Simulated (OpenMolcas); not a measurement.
# Fe²⁺ among point charges: CASSCF and CASPT2 levels and susceptibility

How does a field of 6 point charges split the states of Fe²⁺, and what χT follows?

Program: OpenMolcas 26.06. Level of theory: state-averaged CASSCF and CASPT2, spin-orbit coupling by RASSI with atomic mean-field integrals. These are calculated values, not measurements, unless marked.

### Step 1. What is computed

```
Species                           : Fe²⁺ (iron, Z = 26, 24 electrons)
Basis                             : ANO-RCC-VDZP [5s4p2d1f], 34 functions
Scalar Hamiltonian                : DKH2, point nucleus
Inactive shells                   : 1s 2s 2p 3s 3p
Active space                      : 6 electrons in 5 orbitals (3d)
Some configurations of this space : 3d6
Orbitals                          : optimised for each spin and parity, averaged over all roots
```

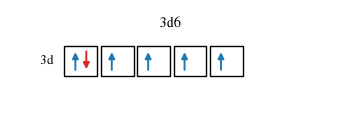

The shells outside the core, filled by Hund's rule for the drawing.

The ion sits among 6 point charges of -1.6 e arranged as an octahedron (Oh), 1.94 Å from the ion.

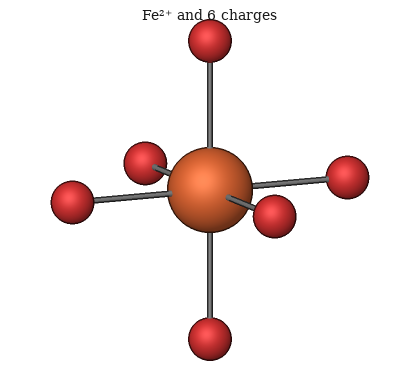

The ion and the point charges (red).

Each step is its own input file, run in one work folder so that later steps find the files of earlier ones. Labels, J, g values, rates, χT and fits are worked out afterwards by a script from the matrices that RASSI stores. The input lists half of the charges; inversion (Group=XYZ) makes the rest.

### Step 2. Basis and integrals

Input file a.inp:

```
&GATEWAY
Coord
1

Fe 0.0 0.0 0.0
Basis=ANO-RCC-VDZP
Group=XYZ
NoMove
AngMom=0.0 0.0 0.0
AMFI
XField
3 Angstrom 0
1.940000 0.000000 0.000000 -1.600000
0.000000 1.940000 0.000000 -1.600000
0.000000 0.000000 1.940000 -1.600000
&SEWARD
```

Command:

```console
$ OMP_NUM_THREADS=1 MOLCAS_MEM=1689 MOLCAS_PROJECT=a pymolcas a.inp > a.log
```

Standard output:

```text
Basis set label: FE.ANO-RCC...5S4P2D1F.

      Electronic valence basis set:
      ------------------
      Associated Effective Charge  26.000000 au
      Associated Actual Charge     26.000000 au
      Nuclear Model: Point charge

      Shell  nPrim  nBasis  Cartesian Spherical Contaminant
         s      21       5        X
         p      15       4        X
         d      10       2                 X
         f       6       1                 X
                  Relativistic Douglas-Kroll-Hess integrals:
                    - DKH order of Hamiltonian: 2
                    - DKH order of Properties : 0
                  Atomic mean-field integrals
```

### Step 3. CASSCF: quintets of even parity, 5 roots

Input file a.inp:

```
&RASSCF
FileOrb=start.orb
Symmetry=1
Spin=5
nActEl=6 0 0
Inactive=3 6
Ras2=5 0
CIRoot=5 5 1
SDav=5
CIMx=300
Iter=120 100
PrWF=0.3
OrbListing=Nothing
MaxOrb=0
>>> COPY $Project.JobIph JOB001
```

start.orb holds the contracted functions of the basis, ordered by shell, or the orbitals of the step before.

Standard output, shortened:

```text
[...]
      Number of active orbitals                  5
[...]
      Spin quantum number                      2.0
[...]
      Active orbitals                            5   0
[...]
      Number of CSFs                             5
      Number of root(s) required                 5
[...]
      Convergence after 10 iterations
[...]
      Natural orbitals and occupation numbers for root  1
      sym 1:   2.000000   1.000000   1.000000   1.000000   1.000000
      Natural orbitals and occupation numbers for root  2
      sym 1:   1.000000   1.000000   2.000000   1.000000   1.000000
      Natural orbitals and occupation numbers for root  3
      sym 1:   2.000000   1.000000   1.000000   1.000000   1.000000
::    RASSCF root number  1 Total energy:  -1275.77480866
::    RASSCF root number  2 Total energy:  -1275.77480866
::    RASSCF root number  3 Total energy:  -1275.77480866
::    RASSCF root number  4 Total energy:  -1275.74715858
::    RASSCF root number  5 Total energy:  -1275.74715858
```

### Step 4. CASSCF: triplets of even parity, 45 roots

Input file a.inp:

```
&RASSCF
FileOrb=start.orb
Symmetry=1
Spin=3
nActEl=6 0 0
Inactive=3 6
Ras2=5 0
CIRoot=45 45 1
SDav=45
CIMx=300
Iter=120 100
PrWF=0.3
OrbListing=Nothing
MaxOrb=0
>>> COPY $Project.JobIph JOB002
```

Standard output, shortened:

```text
[...]
      Number of active orbitals                  5
[...]
      Spin quantum number                      1.0
[...]
      Active orbitals                            5   0
[...]
      Number of CSFs                            45
      Number of root(s) required                45
[...]
      Convergence after  7 iterations
[...]
      Natural orbitals and occupation numbers for root  1
      sym 1:   1.875693   0.920456   1.768514   1.178728   0.256610
      Natural orbitals and occupation numbers for root  2
      sym 1:   1.875693   1.178732   0.920452   1.768510   0.256614
      Natural orbitals and occupation numbers for root  3
      sym 1:   1.871910   0.136431   1.871919   1.075332   1.044409
::    RASSCF root number  1 Total energy:  -1275.68562425
::    RASSCF root number  2 Total energy:  -1275.68562425
::    RASSCF root number  3 Total energy:  -1275.68562425
[...]
::    RASSCF root number 27 Total energy:  -1275.62399172
::    RASSCF root number 28 Total energy:  -1275.61658317
::    RASSCF root number 29 Total energy:  -1275.61658317
::    RASSCF root number 30 Total energy:  -1275.61658317
```

### Step 5. CASSCF: singlets of even parity, 50 roots

Input file a.inp:

```
&RASSCF
FileOrb=start.orb
Symmetry=1
Spin=1
nActEl=6 0 0
Inactive=3 6
Ras2=5 0
CIRoot=50 50 1
SDav=50
CIMx=300
Iter=120 100
PrWF=0.3
OrbListing=Nothing
MaxOrb=0
>>> COPY $Project.JobIph JOB003
```

Command:

```console
$ OMP_NUM_THREADS=1 MOLCAS_MEM=1689 MOLCAS_PROJECT=a pymolcas a.inp > a.log
```

Standard output, shortened:

```text
[...]
      Number of active orbitals                  5
[...]
      Spin quantum number                      0.0
[...]
      Active orbitals                            5   0
[...]
      Number of CSFs                            50
      Number of root(s) required                50
[...]
      Convergence after  7 iterations
[...]
      Natural orbitals and occupation numbers for root  1
      sym 1:   1.920537   0.119194   1.920537   1.920537   0.119194
      Natural orbitals and occupation numbers for root  2
      sym 1:   1.947208   0.950141   1.055175   1.893212   0.154264
      Natural orbitals and occupation numbers for root  3
      sym 1:   1.059126   0.157973   1.889657   1.946821   0.946424
::    RASSCF root number  1 Total energy:  -1275.65354549
::    RASSCF root number  2 Total energy:  -1275.63921732
::    RASSCF root number  3 Total energy:  -1275.63921732
[...]
::    RASSCF root number 27 Total energy:  -1275.55271999
::    RASSCF root number 28 Total energy:  -1275.55271999
::    RASSCF root number 29 Total energy:  -1275.53879908
::    RASSCF root number 30 Total energy:  -1275.53233856
```

### Step 6. State interaction with spin-orbit coupling

Input file a.inp:

```
&RASSI
NrOfJobIphs=3 5 45 50
1 2 3 4 5
1 2 3 4 5 6 7 8 9 10 11 12 13 14 15 16 17 18 19 20 21 22 23 24 25 26 27
28 29 30 31 32 33 34 35 36 37 38 39 40 41 42 43 44 45
1 2 3 4 5 6 7 8 9 10 11 12 13 14 15 16 17 18 19 20 21 22 23 24 25 26 27
28 29 30 31 32 33 34 35 36 37 38 39 40 41 42 43 44 45 46 47 48 49 50
IphNames
JOB001
JOB002
JOB003
EJob
SpinOrbit
DIPRint=1.0
SOCoupling=1000.0
Subsets=2
Property=9
'ANGMOM' 1 'ANGMOM' 2 'ANGMOM' 3 'MLTPL  1' 1 'MLTPL  1' 2 'MLTPL  1' 3
'AMFI' 1 'AMFI' 2 'AMFI' 3
SOProperty=3
'ANGMOM' 1 'ANGMOM' 2 'ANGMOM' 3
```

Command:

```console
$ OMP_NUM_THREADS=1 MOLCAS_MEM=1689 MOLCAS_PROJECT=a pymolcas a.inp > a.log
```

Standard output:

```text
SPIN-FREE ENERGIES:
  (Shifted by EMIN (a.u.) =      -1275.7748086557)

 SF State       Relative EMIN(au)   Rel lowest level(eV)    D:o, cm**(-1)      L_eff

     1             0.0000000000        0.0000000000              0.0000         2.0
     2             0.0000000000        0.0000000000              0.0000         2.0
     3             0.0000000000        0.0000000000              0.0000         2.0
     4             0.0276500742        0.7523968490           6068.4898         2.0
     5             0.0276500742        0.7523968490           6068.4898         2.0
     6             0.0891844040        2.4268312632          19573.7142         4.2
     7             0.0891844040        2.4268312632          19573.7142         4.2
     8             0.0891844040        2.4268312632          19573.7142         4.2
     9             0.0985924555        2.6828373874          21638.5428         4.7
    10             0.0985924555        2.6828373874          21638.5428         4.7
    11             0.0985924555        2.6828373874          21638.5428         4.7
    12             0.1062890957        2.8922736358          23327.7601         4.4
    13             0.1062890957        2.8922736358          23327.7601         4.4
    14             0.1062890957        2.8922736358          23327.7601         4.4
    15             0.1152930948        3.1372849339          25303.9095         4.8
    16             0.1152930948        3.1372849339          25303.9095         4.8
    17             0.1205457656        3.2802173877          26456.7375         2.8
    18             0.1205457656        3.2802173877          26456.7375         2.8
    19             0.1205457656        3.2802173877          26456.7375         2.8
    20             0.1210745284        3.2946057579          26572.7875         4.0
    21             0.1210745284        3.2946057579          26572.7875         4.0
    22             0.1210745284        3.2946057579          26572.7875         4.0
    51             0.1212631645        3.2997388061          26614.1883         5.0
    23             0.1329061759        3.6165612860          29169.5340         3.0
    25             0.1340657780        3.6481156668          29424.0372         3.3
    26             0.1340657780        3.6481156668          29424.0372         3.3
    24             0.1340657780        3.6481156668          29424.0372         3.3
    28             0.1351286959        3.6770391370          29657.3207         4.1
    29             0.1351286959        3.6770391370          29657.3207         4.1
    27             0.1351286959        3.6770391370          29657.3207         4.1
    52             0.1355913378        3.6896282646          29758.8589         5.4
    53             0.1355913378        3.6896282646          29758.8589         5.4
    54             0.1355913378        3.6896282646          29758.8589         5.4
    30             0.1416434497        3.8543146187          31087.1439         4.2
    31             0.1416434497        3.8543146187          31087.1439         4.2
    55             0.1498986171        4.0789491671          32898.9437         5.9
    56             0.1498986171        4.0789491671          32898.9437         5.9
    57             0.1498986171        4.0789491671          32898.9437         5.9
    32             0.1508169346        4.1039378593          33100.4911         4.0
    34             0.1582254863        4.3055348210          34726.4803         3.6
Eigenvalues of complex Hamiltonian:
   -----------------------------------
  (Shifted by EMIN (a.u.) =      -1275.7748086557)

 SO State       Relative EMIN(au)   Rel lowest level(eV)    D:o, cm**(-1)     J-value

     1            -0.0015572272        0.0000000000              0.0000         3.2
     2            -0.0015572272        0.0000000000              0.0000         3.0
     3            -0.0015572272        0.0000000000              0.0000         2.9
     4            -0.0006946603        0.0234716406            189.3115         2.5
     5            -0.0006946603        0.0234716406            189.3115         2.8
     6            -0.0006252061        0.0253615858            204.5550         2.4
     7            -0.0006252061        0.0253615858            204.5550         2.8
     8            -0.0006252061        0.0253615858            204.5550         2.8
     9             0.0005606150        0.0576294199            464.8126         2.1
    10             0.0007205045        0.0619802368            499.9043         1.9
    11             0.0007205045        0.0619802368            499.9043         2.0
    12             0.0007205045        0.0619802368            499.9043         1.9
    13             0.0008327326        0.0650341179            524.5355         1.6
    14             0.0008327326        0.0650341179            524.5355         2.0
    15             0.0008327326        0.0650341179            524.5355         2.0
    16             0.0275715329        0.7926339415           6393.0239         2.4
    17             0.0276024626        0.7934755812           6399.8122         2.3
    18             0.0276024626        0.7934755812           6399.8122         2.3
    19             0.0276024626        0.7934755812           6399.8122         2.3
    20             0.0276332083        0.7943122150           6406.5601         2.2
    21             0.0276332083        0.7943122150           6406.5601         2.3
    22             0.0276686273        0.7952760148           6414.3336         1.5
    23             0.0276686273        0.7952760148           6414.3336         2.5
    24             0.0276686273        0.7952760148           6414.3336         2.5
    25             0.0277037522        0.7962318113           6422.0427         2.2
    26             0.0882024554        2.4424853926          19699.9733         3.1
    27             0.0882024554        2.4424853929          19699.9733         4.3
    28             0.0883276871        2.4458931201          19727.4584         4.1
    29             0.0883276871        2.4458931200          19727.4584         4.1
    30             0.0883276871        2.4458931199          19727.4584         2.9
    31             0.0897577588        2.4848073526          20041.3229         3.2
    32             0.0898081645        2.4861789632          20052.3857         3.5
    33             0.0898081645        2.4861789631          20052.3857         3.5
    34             0.0898081645        2.4861789634          20052.3857         3.2
    35             0.0980535869        2.7105483354          21862.0467         4.5
    36             0.0982864850        2.7168858174          21913.1619         3.7
    37             0.0982864850        2.7168858172          21913.1619         4.4
    38             0.0982864850        2.7168858173          21913.1619         4.4
    39             0.0984344462        2.7209120441          21945.6356         3.3
    40             0.0984344462        2.7209120442          21945.6356         3.6
    41             0.0984344462        2.7209120442          21945.6356         3.6
Weights of the five most important spin-orbit-free states for each spin-orbit state.

 SO State  Total energy (au)           Spin-free states, spin, and weights
 -------------------------------------------------------------------------------------------------------
    1        -0.001557       2 2.0  0.3484    3 2.0  0.3418    1 2.0  0.3079    4 2.0  0.0008   23 1.0  0.0004
    2        -0.001557       1 2.0  0.3642    2 2.0  0.3253    3 2.0  0.3086    5 2.0  0.0007    4 2.0  0.0004
    3        -0.001557       3 2.0  0.3477    1 2.0  0.3260    2 2.0  0.3245    5 2.0  0.0007   23 1.0  0.0004
    4        -0.000695       3 2.0  0.5504    2 2.0  0.2744    1 2.0  0.1704    5 2.0  0.0019    4 2.0  0.0019
    5        -0.000695       1 2.0  0.4931    2 2.0  0.3891    3 2.0  0.1131    5 2.0  0.0019    4 2.0  0.0019
    6        -0.000625       3 2.0  0.6280    2 2.0  0.2297    1 2.0  0.1393    5 2.0  0.0023   25 1.0  0.0001
    7        -0.000625       2 2.0  0.5763    3 2.0  0.2374    1 2.0  0.1833    4 2.0  0.0017    5 2.0  0.0006
    8        -0.000625       1 2.0  0.6744    2 2.0  0.1910    3 2.0  0.1315    4 2.0  0.0017    5 2.0  0.0006
    9         0.000561       3 2.0  0.3302    1 2.0  0.3302    2 2.0  0.3302    5 2.0  0.0039    4 2.0  0.0039
   10         0.000721       3 2.0  0.4189    1 2.0  0.3156    2 2.0  0.2609    4 2.0  0.0025    5 2.0  0.0010
   11         0.000721       2 2.0  0.4178    1 2.0  0.3741    3 2.0  0.2035    5 2.0  0.0034    6 1.0  0.0002
   12         0.000721       3 2.0  0.3729    2 2.0  0.3168    1 2.0  0.3057    4 2.0  0.0026    5 2.0  0.0009
```

These steps: 28 s of run time, 1 thread of AMD EPYC 7R13 (Zen 3), shared host.

Spin-free states, with their symmetry labels:

| state | degeneracy | E (cm-1) | free-ion L (%) |
| --- | --- | --- | --- |
| 5T2 | 3 | 0 | D (100) |
| 5E | 2 | 6068 | D (100) |
| 3T1 | 3 | 19574 | H (65) |
| 3T2 | 3 | 21639 | H (80) |
| 3T1 | 3 | 23328 | H (65) |
| 3E | 2 | 25304 | H (80) |
| 3T1 | 3 | 26457 | P (61) |
| 3T2 | 3 | 26573 | G (71) |
| 1A1 | 1 | 26614 | I (49) |
| 3A2 | 1 | 29170 | F (100) |
| 3T2 | 3 | 29424 | F (68) |
| 3T1 | 3 | 29657 | H (37) |
| 1T1 | 3 | 29759 | I (67) |
| 3E | 2 | 31087 | G (77) |
| 1T2 | 3 | 32899 | I (96) |
| 3A1 | 1 | 33100 | G (100) |
| 3T1 | 3 | 34726 | G (50) |
| 1E | 2 | 34879 | G (69) |
| 1A1 | 1 | 35668 | I (48) |
| 1T2 | 3 | 36978 | I (75) |
| 1A2 | 1 | 37022 | I (98) |
| 1T1 | 3 | 37227 | G (66) |
| 3T2 | 3 | 37446 | D (94) |
| 1E | 2 | 39751 | I (65) |

With spin-orbit coupling:

| E (cm-1) | Degeneracy | Label | 2S+1 |
| --- | --- | --- | --- |
| 0.0 | 3 | T2 | 5 |
| 189.3 | 2 | E | 5 |
| 204.6 | 3 | T1 | 5 |
| 464.8 | 1 | A1 | 5 |
| 499.9 | 3 | T1 | 5 |
| 524.5 | 3 | T2 | 5 |
| 6393 | 1 | A2 | 5 |
| 6400 | 3 | T2 | 5 |
| 6407 | 2 | E | 5 |
| 6414 | 3 | T1 | 5 |
| 6422 | 1 | A1 | 5 |
| 19700 | 2 | E | 3 |
| 19727 | 3 | T2 | 3 |
| 20041 | 1 | A1 | 3 |
| 20052 | 3 | T1 | 3 |
| 21862 | 1 | A2 | 3 |
| 21913 | 3 | T2 | 3 |
| 21946 | 3 | T1 | 3 |
| 22014 | 2 | E | 3 |
| 23575 | 2 | E | 3 |
| 23594 | 3 | T1 | 3 |
| 23608 | 3 | T2 | 3 |
| 23685 | 1 | A1 | 3 |
| 25550 | 3 | T1 | 3 |

The table of states holds 24 of 43 computed; the rest, higher up, is left out.

Powder χT (cm³ K/mol): 3.20 at 2 K, 3.24 at 5 K, 3.30 at 10 K, 3.42 at 20 K, 3.77 at 50 K, 4.14 at 100 K, 4.26 at 150 K, 4.26 at 200 K, 4.21 at 250 K, 4.16 at 300 K.

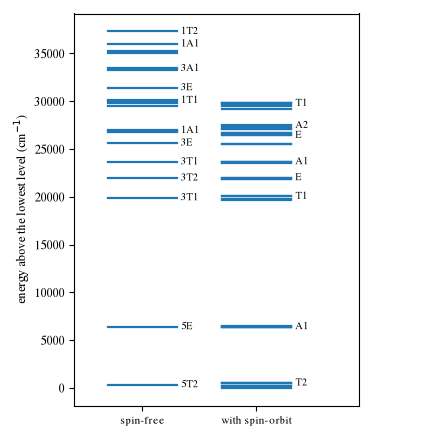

The states in the field without (left) and with (right) spin-orbit coupling.

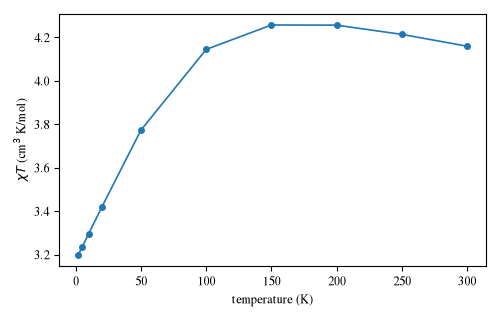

χT against temperature.

(Continued in part 2 of 2.)
